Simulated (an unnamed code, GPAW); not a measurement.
# Accuracy in the optics of BaSrP (model structure)

How far do the settings move the optical read-outs of BaSrP (model structure)? The cell was made here by substitution or stacking, whether or not such a phase is known. The cell is first relaxed with the unnamed code.

Calculated with GPAW 26.7.0; DFT, PBE, plane-wave PAW (GPAW data sets), scalar-relativistic, RPA, optical limit.

## (1) The starting structure

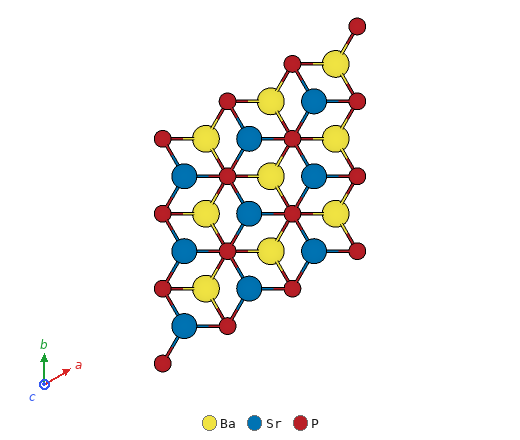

Start, viewed from above; barium yellow, strontium blue, phosphorus red. 3×3×1 cells are drawn. Some periodic images of atoms are drawn too.

The cell holds 3 atoms: 1 Ba, 1 Sr and 1 P. Its edges and angles: a = 4.205 Å, b = 4.205 Å, c = 29.948 Å, α = 90.0°, β = 90.0°, γ = 60.0°. All N replaced by P in a single layer of BaSrN. Vacuum lies along c. The height across the vacuum is the one that the program set for its solve, not the one typed.

## (2) Relaxation

The structure was built or cut out here, so it is relaxed before any spectrum is computed.

This step: DFT, PBE, plane-wave PAW, default files, scalar-relativistic, relaxation (unnamed code).

File input.yaml:

```yaml
crystal:
  lattice:
    - [4.204934142, 0.0, 0.0]
    - [2.102467071, 3.6415797882, 0.0]
    - [0.0, 0.0, 18.87980289]
  atoms:
    - { symbol: Ba, position: [0.6666666667, 0.6666666667, 0.41859594] }
    - { symbol: Sr, position: [0.3333333333, 0.3333333333, 0.58140406] }
    - { symbol: P, position: [0.0, 0.0, 0.50451926] }
  periodic: [true, true, false]
kpoints:
  mp_grid: { grid: [6, 6, 1] }
scf:
  occupations: { method: fermi_dirac, width: 0.05 }
hamiltonian:
  xc: pbe
output:
  forces: true
  stress: true
  write_density: true
  write_potential: true
  elf: true
  volumetric_format: npy
relax:
  f_tol: 0.02
  max_steps: 50
  cell: {}
```

Command:

```bash
dft run input.yaml --threads 1 --pin off --max-ram 4096MiB --backend cpu --events-out ev --progress --plain --runs-dir out
```

Numbers of over 12 decimals in the logs are rounded to 6 here.

Output:

```text
[...]
F+E_penalty+E_count = -10251.48514854 eV   max|allowed force component| = 1.010e-2 eV/Å   (the final SCF, on the basis selected at the relaxed cell)
  cell:  # Å, volume = 533.5243 Å³
    - [4.535561, 0, 0]
    - [2.267780, 3.927911, 0]
    - [0, 0, 29.947570]
  atoms:
    - { symbol: Ba, position: [0.666667, 0.666667, 0.260428] }
    - { symbol: Sr, position: [0.333333, 0.333333, 0.369285] }
    - { symbol: P, position: [-1.088085259104538e-19, 2.1761705182090754e-19, 0.318778] }
[key lines of the parts left out:]
SCF converged after 8 iterations
Free energy (F): -10251.485149 eV
Fermi energy:    -2.828503 eV
P = ½ c Tr σ = 0.0254 N/m
```

Run time: 52 s. Hardware: 1 thread of Arm Neoverse V1, shared host; peak memory 0.57 GiB.

With the open boundary the program solves in a cell lengthened to 29.9 Å along the normal; volumes below are of that cell.

The steps of the relaxation:

```csv
step,energy less that of the first step (eV),largest force component (eV/Å),volume (Å³)
1,0.0000,1.6101,458.58
2,-0.3567,0.0517,468.77
3,-0.4712,0.0183,496.86
4,-0.5202,0.0150,529.86
5,-0.5208,0.0098,533.52
6*,-0.5226,0.0101,533.52
```

Relaxation steps marked * repeat the geometry before them on a plane-wave basis chosen anew for their cell, so energy and pressure can jump there.

The run keeps the 6 symmetry operations that it works with, so distortions that break them were not tested.

```csv
cell as run,before,after,change
a (Å),4.205,4.536,+7.9 %
b (Å),4.205,4.536,+7.9 %
```

The atoms that moved most (Å, along periodic axes as changes of fractional coordinates times the final cell, across vacuum about the mean position):

```csv
atom,dx,dy,dz,length
Ba1,0.000,0.000,-0.104,0.104
Sr2,0.000,0.000,0.082,0.082
P3,0.000,0.000,0.021,0.021
```

Final coordinates:

```cif
data_structure
_symmetry_space_group_name_H-M 'P 1'
_symmetry_Int_Tables_number 1
_cell_length_a 4.5356
_cell_length_b 4.5356
_cell_length_c 29.9476
_cell_angle_alpha 90.000
_cell_angle_beta 90.000
_cell_angle_gamma 60.000
_cell_volume 533.52
loop_
_atom_site_label
_atom_site_type_symbol
_atom_site_fract_x
_atom_site_fract_y
_atom_site_fract_z
_atom_site_occupancy
Ba1 Ba 0.66667 0.66667 0.26043 1
Sr2 Sr 0.33333 0.33333 0.36929 1
P3 P 0.00000 0.00000 0.31878 1
```

The relaxation ends with a largest force component of 0.010 eV/Å.

## (3) Ground state

First the ground state: is it a metal or has it a gap?

This step: DFT, PBE, plane-wave PAW (GPAW data sets), scalar-relativistic, ground state (GPAW 26.7.0).

The cell differs from the one that the last finished run ended in (c 29.948 → 18.880 Å).

File gs.py:

```python
from ase import Atoms
from ase.dft.bandgap import bandgap
from gpaw import GPAW, PW, FermiDirac

atoms = Atoms(['Ba', 'Sr', 'P'],
              cell=[[4.535560795386, 0.000000000000, 0.000000000000],
                    [2.267780397693, 3.927910869213, 0.000000000000],
                    [0.000000000000, 0.000000000000, 18.879802890000]],
              scaled_positions=[[0.666666666667, 0.666666666667, 0.413663960000],
                                [0.333333333333, 0.333333333333, 0.586336040000],
                                [1.000000000000, 0.000000000000, 0.506220586200]],
              pbc=[True, True, False])
atoms.calc = GPAW(mode=PW(450), xc='PBE', kpts={'size': (6, 6, 1), 'gamma': True},
                  occupations=FermiDirac(0.05), maxiter=150, txt='gs.txt')
print('energy (eV)', atoms.get_potential_energy())
print('Fermi level (eV)', atoms.calc.get_fermi_level())
print('valence electrons', atoms.calc.get_number_of_electrons())
print('gap (eV)', bandgap(atoms.calc, output=None)[0])
print('direct gap (eV)', bandgap(atoms.calc, direct=True, output=None)[0])
atoms.calc.write('gs.gpw')
```

Command:

```bash
OMP_NUM_THREADS=1 python gs.py
```

Output:

```text
__  _  _
 | _ |_)|_||  |
 |__||  | ||/\| - 26.7.0

Versions:
  Python: 3.12.14
  ASE:    3.29.0
  Numpy:  2.5.5
  Scipy:  1.18.1
  Libxc:  7.0.0

Input parameters:
  mode=PW(ecut=450.000000),
  kpts=MonkhorstPack(size=(6, 6, 1), gamma=True),
  maxiter=150,
  occupations=Occupations(name='fermi-dirac', width=0.05, fixmagmom=False),
  xc=XC(name='PBE')

Diagonalizing LCAO Hamiltonian
Converting LCAO to pw mode

[...]
|          0 |       -35.976 |     2.000 |
|        ... |               |           |
|          6 |       -13.566 |     2.000 |
|          7 |       -13.566 |     2.000 |
[...]
|         12 |        -0.542 |     2.000 |
|         13 |         0.254 |     1.755 |

No gap
No difference between direct/indirect transitions
vacuum-level: 3.176  # V

--- standard output ---
energy (eV) -10.864328
Fermi level (eV) 0.352242
valence electrons 25.0
gap (eV) 0.0
direct gap (eV) 0.0
[key lines of the parts left out:]
Converged in 17 steps
Free energy:     -10.885719
dipole moment: (-17.899844, -10.334480, -0.018723)  # |e|*Ang
```

This step gave:

```
energy       : -10.86 eV
Fermi energy : 0.3522 eV
electrons    : 25
```

There are states at the Fermi level within the smearing, so the occupations stay smeared and the carriers get a Drude term.

## (4) Bands for the response

The response needs many more empty bands than the density does.

This step: DFT, PBE, plane-wave PAW (GPAW data sets), scalar-relativistic, bands at fixed density (GPAW 26.7.0).

File nscf.py:

```python
from ase.dft.bandgap import bandgap
from gpaw import GPAW, FermiDirac

calc = GPAW('gs.gpw').fixed_density(kpts={'size': (20, 20, 1), 'gamma': True}, nbands=67, convergence={'bands': 61},
                                    occupations=FermiDirac(0.05), txt='nscf.txt')
print('gap (eV)', bandgap(calc, output=None)[0])
print('direct gap (eV)', bandgap(calc, direct=True, output=None)[0])
print('top band over the Fermi level (eV)', min(calc.get_eigenvalues(kpt=k)[60] for k in range(len(calc.get_ibz_k_points()))) - calc.get_fermi_level())
calc.write('full.gpw', mode='all')
```

Command:

```bash
OMP_NUM_THREADS=1 python nscf.py
```

Output:

```text
Diagonalizing LCAO Hamiltonian
Converting LCAO to pw mode
convergence criteria:
- Maximum integral of absolute [eigenst]ate change: 4e-08 eV^2 / valence electron
maximum number of iterations: 150

SCF iterations
|iter     |      energy | eigst |  dens |
|iter:   1||             | +3.67 |       |
|iter:   2||             | +2.26 |       |
|iter:   3||             | +1.18 |       |
[...]
|iter:  14||             | -6.78 |       |
|iter:  15||             | -7.13 |       |
|iter:  16||             | -7.52c|       |
SCF steps: 16
  __  _  _
 | _ |_)|_||  |
 |__||  | ||/\| - 26.7.0

Versions:
  Python: 3.12.14
  ASE:    3.29.0
  Numpy:  2.5.5
  Scipy:  1.18.1
  Libxc:  7.0.0

Input parameters:
  mode=PW(ecut=450.000000),
  convergence={'bands': 61},
  gpts=array([24, 24, 96]),
  kpts=MonkhorstPack(size=(20, 20, 1), gamma=True),
  maxiter=150,
  nbands=67,
  occupations=Occupations(name='fermi-dirac', width=0.05, fixmagmom=False),
  parallel={},
  xc=XC(name='PBE')

--- standard output ---
gap (eV) 0.0
direct gap (eV) 0.0
top band over the Fermi level (eV) 13.134675
```

## (5) Dielectric function, RPA

Local fields let the induced charge screen the field inside the cell, which as a rule lowers ε, most along directions where the density is uneven.

This step: DFT, PBE, plane-wave PAW (GPAW data sets), scalar-relativistic, RPA, optical limit (GPAW 26.7.0).

File df.py:

```python
from gpaw.response.df import DielectricFunction

df = DielectricFunction('full.gpw', frequencies={'type': 'nonlinear', 'domega0': 0.03, 'omega2': 8},
                        ecut=80,
                        eta=0.05,
                        nbands=61,
                        truncation='2D',
                        rate=0.2,
                        txt='df.txt')
for direction in ['x', 'z']:
    df.get_polarizability(xc='RPA', direction=direction, filename=f'df_{direction}.csv')
```

Command:

```bash
OMP_NUM_THREADS=1 python df.py
```

Output:

```text
Using integrator: PointIntegrator
NonLinearFrequencyDescriptor(from 0.000 to 51.018 eV, 468 points)
Nonperiodic BCs:  [False False  True]
Using integrator: PointIntegrator
NonLinearFrequencyDescriptor(from 0.000 to 51.018 eV, 468 points)
Nonperiodic BCs:  [False False  True]
Using integrator: PointIntegrator

Calculating chi0 body with:
    Ground state adapter containing:
    Number of spins: 1
    Number of kpoints: 400
    Number of irreducible kpoints: 44
    Number of completely occupied states: 12
    Number of partially occupied states: 15

[...]
Integral kind: spectral function wings

Calculating drude chi0 with:
    Number of frequency points:468
    Plasma frequency decay rate: 0.2 eV

    Ground state adapter containing:
    Number of spins: 1
    Number of kpoints: 400
    Number of irreducible kpoints: 44
    Number of completely occupied states: 12
    Number of partially occupied states: 15

Symmetries of q_c:
    Direct symmetries (Uq -> q): 6
    Indirect symmetries (TUq -> q): 6
In total 12 allowed symmetries.

44 groups of equivalent kpoints. 89.0% reduction.

Integral kind: intraband
Plasma frequency:
[[1.35-0.j 0.  -0.j 0.  +0.j]
 [0.  -0.j 1.35-0.j 0.  -0.j]
 [0.  +0.j 0.  -0.j 0.01-0.j]]
```

The absorbance of the free sheet, E ∥ x has structure finer than the step of the table below, so its rows give means over 1 eV, whole bins alone (the curve runs from 0.619 to 13.1 eV). Peaks (eV: height): 2.5: 7.50, 3.6: 8.28, 4.0: 7.56, 4.8: 6.33, 6.0: 6.95, 6.7: 9.36.

Sum at mesh points, not converged in k. Table of absorbance of the free sheet, E ∥ x by photon energy; means over each step:

```csv
photon energy (eV),"absorbance of the free sheet, E ∥ x (%)"
2,3.00
3,5.76
4,6.05
5,5.08
6,6.27
7,7.37
8,3.58
9,2.57
10,2.43
11,2.08
12,1.52
```

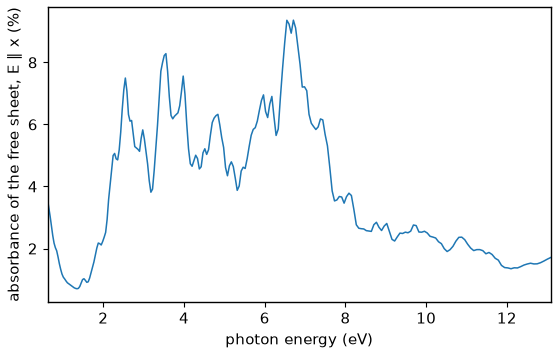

Absorbance of the free sheet, E ∥ x, plotted against photon energy.

## (6) Broadening, 0.02 eV

The broadening is typed; it stands in for lifetimes and for the finite mesh, and it sets peak heights.

Changes to df.py since step 5:

```diff
@@ -4,3 +4,3 @@
                         ecut=80,
-                        eta=0.05,
+                        eta=0.02,
                         nbands=61,
@@ -9,3 +9,3 @@
                         txt='df.txt')
-for direction in ['x', 'z']:
+for direction in ['x']:
     df.get_polarizability(xc='RPA', direction=direction, filename=f'df_{direction}.csv')
```

Command:

```bash
OMP_NUM_THREADS=1 python df.py
```

Output:

```text
Using integrator: PointIntegrator
NonLinearFrequencyDescriptor(from 0.000 to 51.018 eV, 468 points)
Nonperiodic BCs:  [False False  True]
Using integrator: PointIntegrator
NonLinearFrequencyDescriptor(from 0.000 to 51.018 eV, 468 points)
Nonperiodic BCs:  [False False  True]
Using integrator: PointIntegrator

Calculating chi0 body with:
    Ground state adapter containing:
    Number of spins: 1
    Number of kpoints: 400
    Number of irreducible kpoints: 44
    Number of completely occupied states: 12
    Number of partially occupied states: 15

[...]
Integral kind: spectral function wings

Calculating drude chi0 with:
    Number of frequency points:468
    Plasma frequency decay rate: 0.2 eV

    Ground state adapter containing:
    Number of spins: 1
    Number of kpoints: 400
    Number of irreducible kpoints: 44
    Number of completely occupied states: 12
    Number of partially occupied states: 15

Symmetries of q_c:
    Direct symmetries (Uq -> q): 6
    Indirect symmetries (TUq -> q): 6
In total 12 allowed symmetries.

44 groups of equivalent kpoints. 89.0% reduction.

Integral kind: intraband
Plasma frequency:
[[1.35-0.j 0.  -0.j 0.  +0.j]
 [0.  -0.j 1.35-0.j 0.  -0.j]
 [0.  +0.j 0.  -0.j 0.01-0.j]]
```

The absorbance of the free sheet has structure finer than the step of the table below, so its rows give means over 0.5 eV, whole bins alone (the curve runs from 0.619 to 13.1 eV). Peaks (eV: height): base run 2.55: 7.50, 3.55: 8.28, 3.98: 7.56, 4.84: 6.33, 5.97: 6.95, 6.71: 9.36; broadening, 0.02 eV 2.55: 8.89, 3.55: 9.26, 3.98: 8.93, 5.97: 7.64, 6.18: 7.59, 6.55: 10.2, 6.71: 10.1.

The runs together. The absorbance of the free sheet by photon energy; means over each step:

```csv
photon energy (eV),base run (%),"broadening, 0.02 eV (%)"
1.0,1.31,1.18
1.5,0.931,0.829
2.0,2.74,2.74
2.5,6.00,6.24
3.0,4.97,4.83
3.5,6.86,7.04
4.0,6.08,6.09
4.5,5.18,5.16
5.0,5.26,5.30
5.5,4.80,4.69
6.0,6.46,6.55
6.5,8.00,8.10
7.0,7.18,7.21
7.5,5.24,5.23
8.0,3.57,3.53
8.5,2.66,2.56
9.0,2.59,2.55
9.5,2.54,2.53
10.0,2.48,2.47
10.5,2.08,2.04
11.0,2.17,2.17
11.5,1.85,1.84
12.0,1.43,1.38
12.5,1.47,1.44
```

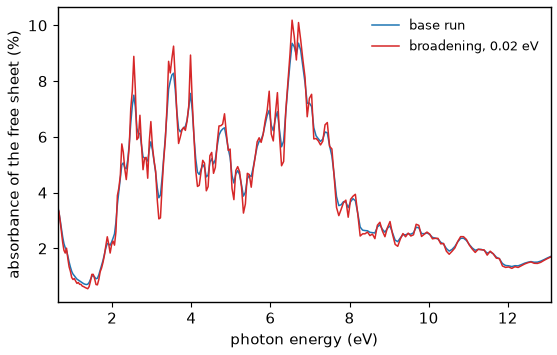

Absorbance of the free sheet against photon energy.

## (7) Local-field cutoff, 20 eV

The size of the dielectric matrix is changed.

File df.py:

```python
from gpaw.response.df import DielectricFunction

df = DielectricFunction('full.gpw', frequencies={'type': 'nonlinear', 'domega0': 0.03, 'omega2': 8},
                        ecut=20,
                        eta=0.05,
                        nbands=61,
                        truncation='2D',
                        rate=0.2,
                        txt='df.txt')
for direction in ['z']:
    df.get_polarizability(xc='RPA', direction=direction, filename=f'df_{direction}.csv')
```

Command:

```bash
OMP_NUM_THREADS=1 python df.py
```

Output:

```text
Using integrator: PointIntegrator
NonLinearFrequencyDescriptor(from 0.000 to 51.018 eV, 468 points)
Nonperiodic BCs:  [False False  True]
Using integrator: PointIntegrator
NonLinearFrequencyDescriptor(from 0.000 to 51.018 eV, 468 points)
Nonperiodic BCs:  [False False  True]
Using integrator: PointIntegrator

Calculating chi0 body with:
    Ground state adapter containing:
    Number of spins: 1
    Number of kpoints: 400
    Number of irreducible kpoints: 44
    Number of completely occupied states: 12
    Number of partially occupied states: 15

[...]
Integral kind: spectral function wings

Calculating drude chi0 with:
    Number of frequency points:468
    Plasma frequency decay rate: 0.2 eV

    Ground state adapter containing:
    Number of spins: 1
    Number of kpoints: 400
    Number of irreducible kpoints: 44
    Number of completely occupied states: 12
    Number of partially occupied states: 15

Symmetries of q_c:
    Direct symmetries (Uq -> q): 6
    Indirect symmetries (TUq -> q): 6
In total 12 allowed symmetries.

44 groups of equivalent kpoints. 89.0% reduction.

Integral kind: intraband
Plasma frequency:
[[1.35-0.j 0.  -0.j 0.  +0.j]
 [0.  -0.j 1.35-0.j 0.  -0.j]
 [0.  +0.j 0.  -0.j 0.01-0.j]]
```

The local-field cutoff is low, so local fields may not be converged.

The Im polarisability per area has structure finer than the step of the table below, so its rows give means over 1 eV, whole bins alone (the curve runs from 0.619 to 13.1 eV). Peaks (eV: height): base run 1.6: 0.506, 2.2: 0.772, 2.6: 0.754, 2.9: 0.791, 3.6: 1.04, 4.2: 0.489, 10.6: 0.428; local-field cutoff, 20 eV 1.6: 0.514, 2.2: 0.773, 2.6: 0.748, 2.9: 0.794, 3.6: 1.05, 4.2: 0.478, 10.5: 0.380.

The runs together. The Im polarisability per area by photon energy; means over each step:

```csv
photon energy (eV),base run (Å),"local-field cutoff, 20 eV (Å)"
2,0.412,0.408
3,0.590,0.588
4,0.514,0.506
5,0.270,0.259
6,0.219,0.208
7,0.197,0.202
8,0.275,0.279
9,0.313,0.280
10,0.311,0.287
11,0.330,0.296
12,0.348,0.312
```

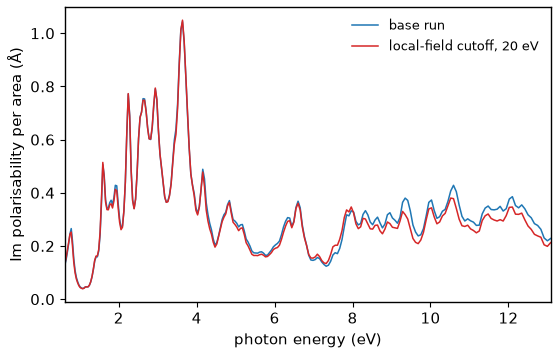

Im polarisability per area, plotted against photon energy.

(Part 1 of 2 ends here.)

[Machine, clock and banner lines and Python warnings are left out of the logs.]

[Logs are printed without paths, hosts, clocks, repeated set-up lines and the standing remarks that a program may print on its own settings, such as how far it seeks lower states.]

[Hosts, paths, dates, database ids (printed as entryN), source tags and the programs' standing remarks are cut or masked in the printed files.]
